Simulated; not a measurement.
# Sr2GaSi(001) (Amm2 bulk, slab 10 Å thick): what a tunnelling microscope would see, part 2 of 2

The task: relax Sr2GaSi(001) (Amm2 bulk, slab 10 Å thick) and compute the vacuum tail of its states by energy, as an STM tip samples it.

DFT PBE, scalar-relativistic, plane waves, PAW. The steps go on from the part before.

**3. Densities by energy window**

The windows are in eV from the zero of bias; a denser mesh resolves them.

Contents of input.yaml:

```yaml
crystal:
  lattice:
    - [4.23086905, 0.0, 0.0]
    - [0.0, 4.72282554, 0.0]
    - [0.0, 0.0, 30.3077832016]
  atoms:
    - { symbol: Si, position: [0.0, 0.5, 0.3299482491] }
    - { symbol: Sr, position: [0.5, 0.0, 0.3593573486] }
    - { symbol: Sr, position: [0.0, 0.5, 0.4447089135] }
    - { symbol: Ga, position: [0.5, 0.0, 0.4756645567] }
    - { symbol: Si, position: [0.0, 0.0, 0.5252369594] }
    - { symbol: Sr, position: [0.5, 0.5, 0.5555458748] }
    - { symbol: Sr, position: [0.0, 0.0, 0.6421790449] }
    - { symbol: Ga, position: [0.5, 0.5, 0.6708505587] }
basis:
  ecutwfc: 420.0
  fft_grid_basis: typed
kpoints:
  mp_grid: { grid: [14, 13, 1] }
hamiltonian:
  xc: pbe
scf:
  occupations: { method: gaussian, width: 0.1 }
output:
  forces: true
  eigenvalues: true
  band_densities:
    - { e_range: [-2.0, -1.0] }
    - { e_range: [-1.0, -0.5] }
    - { e_range: [-0.5, -0.25] }
    - { e_range: [-0.25, 0.0] }
    - { e_range: [0.0, 0.25] }
    - { e_range: [0.25, 0.5] }
    - { e_range: [0.5, 1.0] }
    - { e_range: [1.0, 1.5] }
  band_residual_tolerance: 1.0e-05
  write_potential: true
  elf: true
  write_density: true
  volumetric_format: npy
efield:
  axis: 3
  dipole_correction: true
  ramp_width: 0.04
checkpoint:
  read: start.run
  write: ck
  compress: false
  write_wavefunctions: false
  write_every: 100000
```

Launch:

```sh
$ dft run input.yaml --threads 1 --pin off --max-ram 2211MiB --backend cpu --events-out ev --progress --plain --runs-dir out
```

Log:

```text
Warning: RAYON_NUM_THREADS=1 ignored (pool sized by the plan → 1); use --threads N
Engine: dft, aarch64-unknown-linux-gnu
Pseudopotentials: kind: paw
Pseudopotential: Si, paw, valence charge 4, recommended cutoff 420 eV (normal), Si.paw
Pseudopotential: Sr, paw, valence charge 10, recommended cutoff 420 eV (normal), Sr.paw
Pseudopotential: Ga, paw, valence charge 13, recommended cutoff 420 eV (normal), Ga.paw
Functional definition: PBE
  parameter kappa = 0.804
  parameter beta = 0.06672455060314922
  exchange = pbe_x(kappa = kappa, mu = beta*pi^2/3)
  correlation = pbe_c(beta = beta)
Crystal: 8 atoms, lattice volume = 605.600 Å³
Basis set: ecut = 420 eV, 11833 PW (Γ), exchange–correlation on 60×64×432 points (8 copies of the dense FFT grid, shifted against one another)
Bands: 45, of which v1, the nominal top of the filled ones, is band 37 counted from 1 (36 counted from 0)
Symmetry: 4 space group operations
Space group: Pmm2 (ITA 25), of the structure as read, at distance tolerance 8.5e-5 Å
k-points: 56 of 182
Non-local potential: Si, projectors of the file, l = 0: 2, l = 1: 2, l = 2: 2
Non-local potential: Sr, projectors of the file, l = 0: 3, l = 1: 2, l = 2: 2
Non-local potential: Ga, projectors of the file, l = 0: 2, l = 1: 2, l = 2: 3, l = 3: 1
PAW form: soft (Blöchl's): semilocal exchange-correlation on the pseudo side does not see the compensation charge
PAW one-centre angular grid: Si, 110 points (default); XC on 64 Gauss nodes
PAW one-centre angular grid: Sr, 110 points (default); XC on 64 Gauss nodes
PAW one-centre angular grid: Ga, 590 points (default); XC on 64 Gauss nodes
Initial density: read from a saved state, or passed on in memory by an earlier SCF of this step, an earlier step, the calling program or the single point that the run made first
Stability of the state it starts from, as read at its close in the unpolarized treatment: not read negative (Ritz values of 1 − χ₀K, real part plus size of imaginary part, from 1.2 to 1.9, by its mixing steps under the symmetry group of the SCF that read it)
Initial wavefunctions: pseudopotential atomic-orbital guess
Functional: x = pbe(κ = 0.804, μ = 0.2195149727645171), c = pbe(β = 0.06672455060314922)
iter 1 solved again at ethr=6.38e-5 eV; its pass at ethr=3.10e-3 eV (dr2=4.72e-2 eV) is discarded
SCF iter   1: F=—  HF=-23014.635372 eV  |F-HF|=—  |Δ(HF+E_count)|=         —  Δρ=1.10e-3  dr2=3.06e-2  ethr=6.38e-5  p=0.078 e·Å  D=2.33e-2 V/Å  ΔV_dip=-0.71 eV  dr2_dipole=4.51e-4  V_vac-E_F(+/−)=4.20/4.91 eV  ⟨swp⟩=2.9  Hψ=20238  notcnv=0
efield: sawtooth ramp at fractional position 0.9800 (handed on by an earlier solve), width 0.0400; the density the first Hamiltonian is built on has a dipole p = 0.078 e·Å; the dipole correction subtracts the counter field D = 2.33e-2 V/Å, which shifts the + side's vacuum level by -0.71 eV against the − side's; the planar-averaged density in the ramp window peaks in size at 3.3e-6 e/Å³
preconditioner: auto → LDOS  [metal: Δε(μ)=0.017 eV  Ē_g=13.106 eV  σ=0.100 eV  W_gap=0.09  n_scr=66 (ndim 8)  ℏωp=12.3 eV  f_vac=0.535  D(μ)=11.75/eV (n_scr^D=66)  β→1.0]
SCF iter   2: F=—  HF=-23014.629857 eV  |F-HF|=—  |Δ(HF+E_count)|=   5.51e-3  Δρ=4.68e-4  dr2=1.60e-2  ethr=4.13e-5  p=0.076 e·Å  D=2.28e-2 V/Å  ΔV_dip=-0.69 eV  dr2_dipole=8.15e-3  V_vac-E_F(+/−)=4.20/4.89 eV  ⟨swp⟩=2.0  Hψ=3045  notcnv=0
SCF iter   3: F=—  HF=-23014.630195 eV  |F-HF|=—  |Δ(HF+E_count)|=   3.38e-4  Δρ=1.32e-4  dr2=6.38e-4  ethr=2.16e-5  p=0.076 e·Å  D=2.27e-2 V/Å  ΔV_dip=-0.69 eV  dr2_dipole=1.93e-4  V_vac-E_F(+/−)=4.21/4.89 eV  ⟨swp⟩=1.0  Hψ=2520  notcnv=0
SCF iter   4: F=—  HF=-23014.630257 eV  |F-HF|=—  |Δ(HF+E_count)|=   6.15e-5  Δρ=4.70e-5  dr2=2.66e-5  ethr=8.62e-7  p=0.076 e·Å  D=2.26e-2 V/Å  ΔV_dip=-0.68 eV  dr2_dipole=2.30e-6  V_vac-E_F(+/−)=4.21/4.89 eV  ⟨swp⟩=1.7  Hψ=2773  notcnv=0
SCF iter   5: F=—  HF=-23014.630430 eV  |F-HF|=—  |Δ(HF+E_count)|=   1.73e-4  Δρ=4.77e-5  dr2=1.86e-5  ethr=3.60e-8  p=0.076 e·Å  D=2.26e-2 V/Å  ΔV_dip=-0.69 eV  dr2_dipole=3.03e-6  V_vac-E_F(+/−)=4.21/4.89 eV  ⟨swp⟩=2.6  Hψ=4544  notcnv=0
SCF iter   6: F=—  HF=-23014.630424 eV  |F-HF|=—  |Δ(HF+E_count)|=   5.14e-6  Δρ=1.82e-5  dr2=2.66e-6  ethr=2.51e-8  p=0.076 e·Å  D=2.26e-2 V/Å  ΔV_dip=-0.69 eV  dr2_dipole=6.37e-8  V_vac-E_F(+/−)=4.21/4.89 eV  ⟨swp⟩=2.0  Hψ=3363  notcnv=0
SCF iter   7: F=—  HF=-23014.630424 eV  |F-HF|=—  |Δ(HF+E_count)|=   3.56e-7  Δρ=4.53e-6  dr2=3.53e-7  ethr=3.59e-9  p=0.076 e·Å  D=2.26e-2 V/Å  ΔV_dip=-0.69 eV  dr2_dipole=7.63e-9  V_vac-E_F(+/−)=4.21/4.89 eV  ⟨swp⟩=2.0  Hψ=3428  notcnv=0
SCF iter   8: F=-23014.630424 eV  HF=-23014.630424 eV  |F-HF|=7.71e-9  |Δ(HF+E_count)|=   1.33e-7  Δρ=1.91e-6  dr2=4.66e-8  ethr=1.35e-10  p=0.076 e·Å  D=2.26e-2 V/Å  ΔV_dip=-0.69 eV  dr2_dipole=5.28e-9  V_vac-E_F(+/−)=4.21/4.89 eV  ⟨swp⟩=25.6  Hψ=26856  notcnv=0
SCF 1 converged in 8 iterations: F = -23014.630424 eV  dr2 = 4.66e-8
NSCF: frozen V_eff on 56 k-points
efield: sawtooth ramp at fractional position 0.9800 (kept from the solve that this one continues, or follows in the run), width 0.0400; the density the first Hamiltonian is built on has a dipole p = 0.076 e·Å; the dipole correction subtracts the counter field D = 2.26e-2 V/Å, which shifts the + side's vacuum level by -0.69 eV against the − side's; the planar-averaged density in the ramp window peaks in size at 3.3e-6 e/Å³
WARN: The input density's exchange-correlation potential varies sharply where the density is thin. Do not read a vacuum level from v_tot or v_xc, or from such a field of the output density. On a cell that repeats whose density bears no net charge and no dipole along the vacuum's axis use v_es (v_loc + v_h of the components); under efield.dipole_correction with no amplitude use v_es + v_field, which holds any external_charges[].barrier, or the levels of the report's work_function block, which leave it out; under a non-zero efield.amplitude the vacuum is tilted and has no level; on a cell that repeats and bears such a dipole with no correction it is tilted too, and efield.dipole_correction with no amplitude gives each side of its ramp a level where efield: is served; in a cell that repeats whose density bears a net charge (total_charge, or a fill off its count) it is curved and has none; of a slab under crystal.periodic whose density bears no net charge use v_es, which has a level on each side, short of where the two are joined; of another it falls or rises all the way out and has none; of a slab beside external_charges read slab_vacuum_level instead, which it has where they leave it neutral. The grid or the basis barely resolves most such structure, and the values can differ between equally converged runs; as a rule a tighter scf.convergence.dr2_threshold does not remove it. Where the density itself ripples (under the LDA too) a higher basis.ecutwfc lessens it. The files hold the spikes' plane waves up to the density's cutoff. Files: v_tot and the like, and their columns of v_z.tsv (output.write_potential); v_xc and the like, and their columns of v_comp_z.tsv (output.write_potential_components); where files of the output density stand in their place, no point of their own thin density is over the threshold below, and this is of outcome.potential() and, of a run that writes arrays (npy), the arrays of these names. Measured: with its Gaussian average of σ = 0.25 Å subtracted twice, the exchange-correlation potential is over 0.1 eV at 10 of the grid points where the equally averaged density (valence and model cores) is under 1e-3 e/Å³, and 0.121 eV at the most among them, at an averaged density of 4.6e-8 e/Å³. See output.write_potential in the manual, Limitations
SCF converged after 8 iterations
Free energy (F): -23014.630424 eV
Harris-Foulkes:  -23014.630424 eV  (|F-HF|=7.71e-9)
Internal energy: -23014.570290 eV  (E = F + TS)
E sigma→0 (E₀):  -23014.600357 eV
Entropy (-TS):   -0.060135 eV (-7.517 meV/atom)
Fermi energy:    0.115923 eV
Dipole field:    D = 0.022558 V/Å  (p = 0.075496 e·Å, saw-weighted, corrected)
Work function:   Φ+ = 4.2098 eV   Φ− = 4.8935 eV
Levels:          The Fermi level and band energies are counted from a zero that moves with the ramp; work functions are not
--- Per-component energies (eV) ---
  E_band       = -1044.598119
  E_kinetic    = 1280.131774
  E_local      = -53365.932939  (includes V_loc(G=0)·N_el)
  E_nonlocal   = 1702.736399
  E_hartree    = 25581.742428
  E_xc         = -935.838908
  E_vxc        = -848.930228  (∫ρ·V_xc dr)
  E_paw        = -15772.608084  (= ΣΔE_a)
  E_vpaw       = -975.154483  (= ΣTr[D̂ρ^β])
  E_aug_tail   = -0.000214  (compensation charges beyond the density's cutoff)
  E_efield     = 0.000852  (sawtooth field / dipole correction)
  E_vefield    = -0.916719  (∫n·V_field dr)
  E_ewald      = 18495.198403
  E_smearing   = -0.060135  (= −TS)
  E_closure    = -0.000000  (closes the sum)
  Σ components = -23014.630424   (vs F -23014.630424, Δ=0.00e0)
--- Forces (eV/Å), atoms counted from 1 ---
  atom   1  Si     0.00000000     0.00000000     0.70831840
  atom   2  Sr     0.00000000     0.00000000    -0.72967663
  atom   3  Sr     0.00000000     0.00000000    -0.20174773
  atom   4  Ga     0.00000000     0.00000000     0.20569713
  atom   5  Si     0.00000000     0.00000000    -0.01340100
  atom   6  Sr     0.00000000     0.00000000     0.02442268
  atom   7  Sr     0.00000000     0.00000000     0.03741838
  atom   8  Ga     0.00000000     0.00000000    -0.03098635
  max |Σ_I F_I| component: 4.49e-5 eV/Å
--- Band table (eV; the first three rows and the last of 56) ---
  k-point 0: bands = ["-35.6256", "-35.2754", "-35.2606", "-35.1698", "-17.6756", "-17.6383", "-17.5939", "-17.4247", "-17.3325", "-17.2864", "-17.2858", "-17.2809", "-17.2273", "-17.1955", "-17.1417", "-17.1078", "-14.5601", "-14.5507", "-14.5495", "-14.5373", "-14.5336", "-14.1401", "-14.1151", "-14.0992", "-14.0981", "-14.0791", "-8.2182", "-6.4773", "-5.9221", "-4.3945", "-1.1575", "-0.8485", "-0.6095", "-0.5454", "-0.1016", "0.5183", "0.7700", "0.8190", "1.4892", "1.5565", "1.6752", "1.9433", "2.3167", "2.4590", "2.5243"]
  k-point 1: bands = ["-35.6256", "-35.2753", "-35.2605", "-35.1698", "-17.6754", "-17.6423", "-17.5937", "-17.4237", "-17.3388", "-17.2860", "-17.2855", "-17.2820", "-17.2270", "-17.1962", "-17.1430", "-17.1079", "-14.5600", "-14.5513", "-14.5485", "-14.5375", "-14.5333", "-14.1398", "-14.1146", "-14.0992", "-14.0984", "-14.0789", "-8.1964", "-6.4520", "-5.8900", "-4.3609", "-1.3668", "-0.7755", "-0.5989", "-0.5614", "-0.0948", "0.4253", "0.5555", "0.8784", "1.2658", "1.5027", "1.8187", "2.1058", "2.1912", "2.4130", "2.6645"]
  k-point 2: bands = ["-35.6253", "-35.2751", "-35.2602", "-35.1697", "-17.6748", "-17.6529", "-17.5934", "-17.4214", "-17.3539", "-17.2929", "-17.2846", "-17.2787", "-17.2264", "-17.1990", "-17.1458", "-17.1082", "-14.5598", "-14.5518", "-14.5465", "-14.5381", "-14.5326", "-14.1391", "-14.1133", "-14.0994", "-14.0990", "-14.0784", "-8.1351", "-6.3800", "-5.7974", "-4.2637", "-1.7411", "-0.7737", "-0.6057", "-0.5904", "-0.0945", "0.0559", "0.3192", "0.7306", "1.3657", "1.3772", "1.5549", "2.1646", "2.3534", "2.5184", "2.8286"]
  k-point 55: bands = ["-35.6185", "-35.2645", "-35.2565", "-35.1637", "-17.7231", "-17.6718", "-17.6491", "-17.4438", "-17.3866", "-17.3737", "-17.3203", "-17.3165", "-17.2433", "-17.2296", "-17.2132", "-17.1672", "-14.5543", "-14.5529", "-14.5491", "-14.5375", "-14.5233", "-14.1204", "-14.1167", "-14.1129", "-14.0975", "-14.0677", "-6.5739", "-5.8090", "-5.7429", "-5.0118", "-1.5337", "-1.2095", "-1.1739", "-0.6841", "-0.6629", "-0.3351", "-0.3198", "-0.0237", "0.3659", "0.8961", "1.1714", "1.2477", "1.3244", "1.4778", "3.0751"]
--- Band densities, each state counted as filled ---
  window                                       electrons  max residual (eV)  cut levels
  e_range: [-2, -1]                             4.505495             3.4e-9           0
  e_range: [-1, -0.5]                           2.945055             3.5e-9           0
  e_range: [-0.5, -0.25]                        1.934066             2.9e-9           0
  e_range: [-0.25, 0]                           3.263736             5.5e-9           0
  e_range: [0, 0.25]                            2.175824             4.6e-6           0
  e_range: [0.25, 0.5]                          1.648352             3.4e-6           0
  e_range: [0.5, 1]                             1.626374             3.5e-6           0
  e_range: [1, 1.5]                             2.791209             2.4e-6           0
```

Wall time 7.7 min (1 thread of Arm Neoverse V1, shared host); peak memory 1.6 GiB.

From the log: work function 4.21 eV (top face), 4.89 eV (bottom face); dipole along +c 0.075 e·Å per cell.

band_densities.tsv:

```
# window	n_electrons	max_residual_ev	n_cut_levels
# fermi_ev = 0.115923
# range_zeros_ev = 0.115923
# range_zeros_ev: from where a range's energies are measured, in spin up and in spin down where the run solves two channels
e_range_-2_-1	4.505495	3.399e-9	0
e_range_-1_-0.5	2.945055	3.470e-9	0
e_range_-0.5_-0.25	1.934066	2.896e-9	0
e_range_-0.25_0	3.263736	5.527e-9	0
e_range_0_0.25	2.175824	4.589e-6	0
e_range_0.25_0.5	1.648352	3.444e-6	0
e_range_0.5_1	1.626374	3.490e-6	0
e_range_1_1.5	2.791209	2.377e-6	0
```

**4. Tersoff–Hamann images**

Tersoff–Hamann simulation (s-wave tip); biases are sample biases.

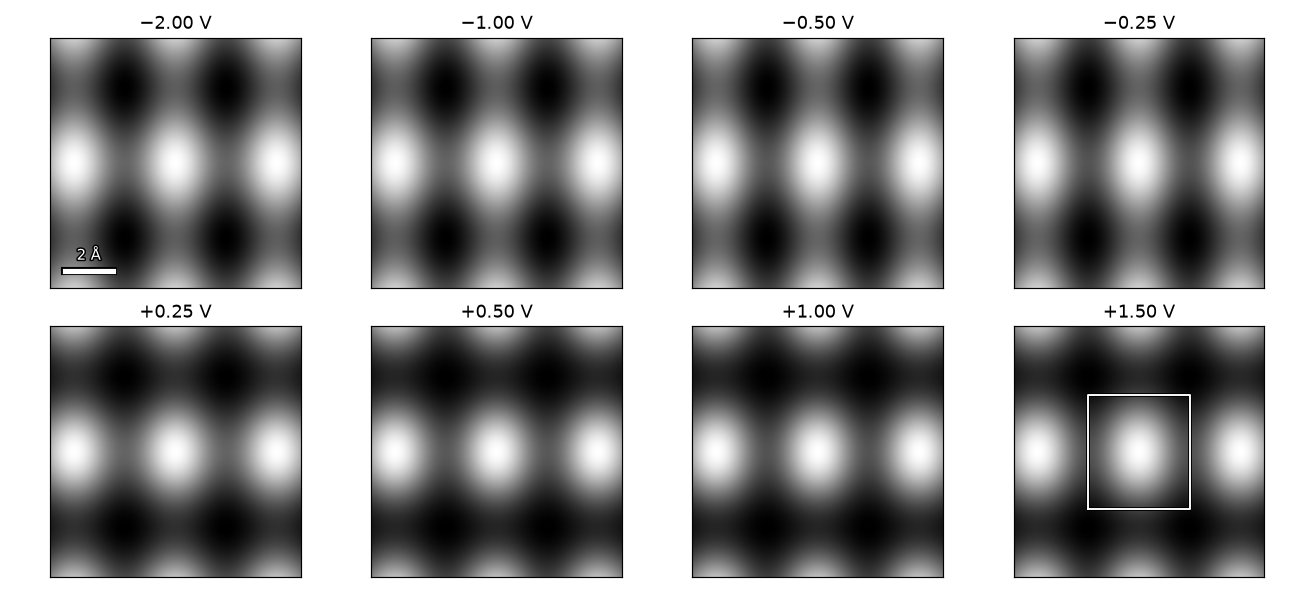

Constant-height images of Sr2GaSi(001) (Amm2 bulk, slab 10 Å thick) at 8 sample biases, each on its own colour scale; the last shows the surface cell.

*How do the images change with bias?*

```
   bias  height (Å)  bright/dark  brightest over
−2.00 V         3.0          2.7    top Ga atoms
−1.00 V         3.0            3    top Ga atoms
−0.50 V         3.0            3    top Ga atoms
−0.25 V         3.0            3    top Ga atoms
+0.25 V         3.0            8    top Ga atoms
+0.50 V         3.0          8.1    top Ga atoms
+1.00 V         3.0          6.8    top Ga atoms
+1.50 V         3.0          5.1    top Ga atoms
```

The slab has states at the Fermi level, though not all of them need reach the top face. Its work function (top face) is 4.21 eV.

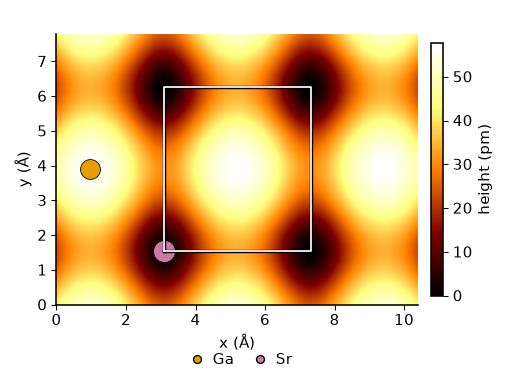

Constant-current image at a set point of 4.7 × 10⁻⁴ e/Å³, bias −0.25 V (filled states); exposed atoms are drawn over one corner and one cell is outlined.

The brightest spots lie over the top Ga atoms; the darkest points are over the Sr atoms about 0.9 Å below the slab's top atoms. The corrugation is 58 pm at a mean tip height of 3.0 Å.

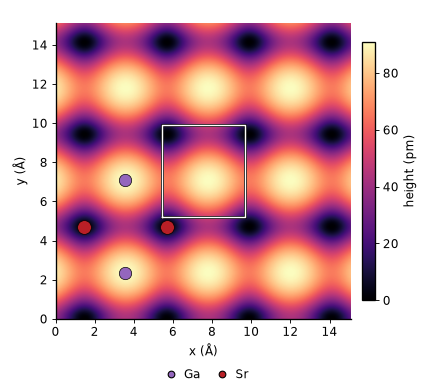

Constant-current image at a set point of 7.7 × 10⁻⁵ e/Å³, bias +0.25 V (empty states); exposed atoms are drawn over one corner and one cell is outlined.

The brightest spots lie over the top Ga atoms; the darkest points are over the Sr atoms about 0.9 Å below the slab's top atoms. The corrugation is 91 pm at a mean tip height of 3.4 Å.

**5. More from the same densities**

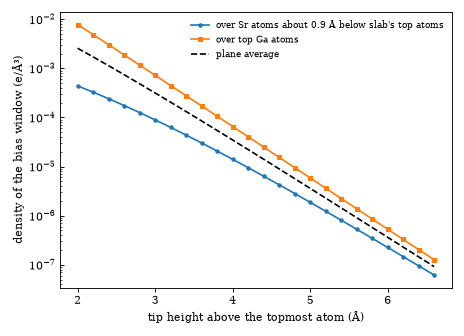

Approach curves over Sr2GaSi(001) (Amm2 bulk, slab 10 Å thick) at a sample bias of +0.50 V.

*How fast does the current decay, and what apparent barrier height does that imply?*

Near 4 Å the plane average falls as exp(−2.24 z/Å), a factor of 9.4 per ångström, which gives an apparent barrier of 4.8 eV (0.952 eV Å² times the slope squared). The vacuum level lies 4.21 eV above zero bias.

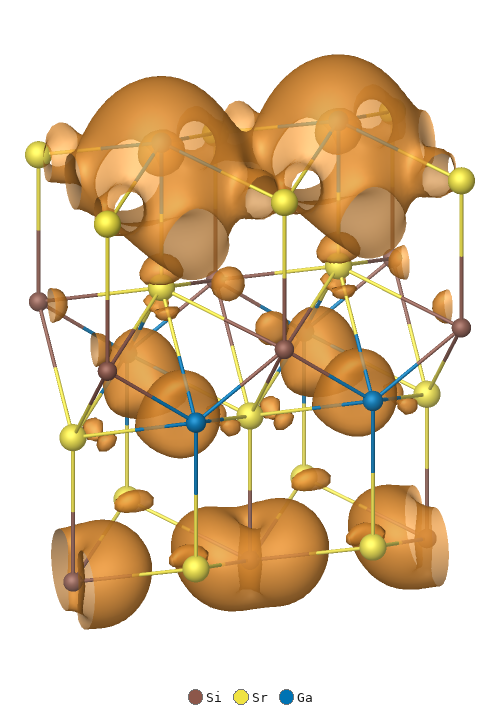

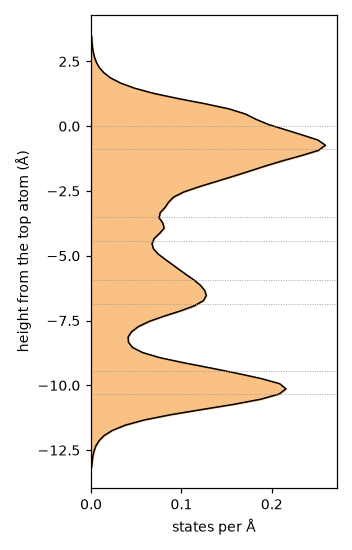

Density of all states between +0.25 and +0.50 eV from the Fermi level in Sr2GaSi(001) (Amm2 bulk, slab 10 Å thick): orange isosurface at 8.6 × 10⁻³ e/Å³, seen from the side, tilted, and its sum over planes (dotted lines mark the atomic planes).

The density is that of the smooth PAW orbitals, smoothed near the nuclei.

*How is this energy window spread over the atomic planes?*

The window holds 1.6 states per cell. Shares by plane, top to bottom: Ga 20 %, Sr 21 %, Sr 10 %, Si 5 %, Ga 8 %, Sr 9 %, Sr 10 %, Si 16 %. The states spread through the slab.

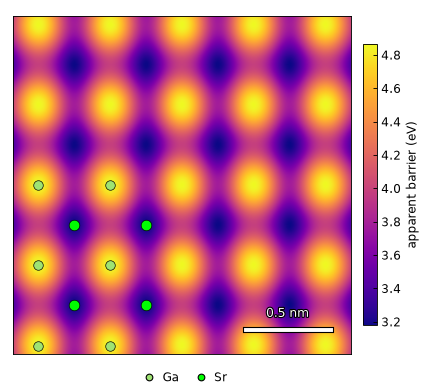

Map of the apparent barrier height, 0.952 eV Å² × (d ln I/dz)², 3.4 Å above Sr2GaSi(001) (Amm2 bulk, slab 10 Å thick) at −0.25 V; lighter colours are higher.

*Where is the apparent barrier highest and lowest, and over what range?*

It is highest, 4.9 eV, over the top Ga atoms, and lowest, 3.2 eV, over the Sr atoms about 0.9 Å below the slab's top atoms. The vacuum level lies 4.21 eV above zero bias.

**6. Outcome**

What follows sums up all 2 parts.

| quantity | value |
| --- | --- |
| work function, top face | 4.21 eV |
| gap of the slab on its mesh | none (metal) |
| corrugation at −0.25 V, tip 3.0 Å up | 58 pm |
| corrugation at +0.25 V, tip 3.4 Å up | 91 pm |

**Reading.** At −0.25 V the brightest spots lie over the top Ga atoms; the darkest points are over the Sr atoms about 0.9 Å below the slab's top atoms. At +0.25 V the brightest spots lie over the top Ga atoms; the darkest points are over the Sr atoms about 0.9 Å below the slab's top atoms. The model has an s-wave tip and no tip-sample forces.
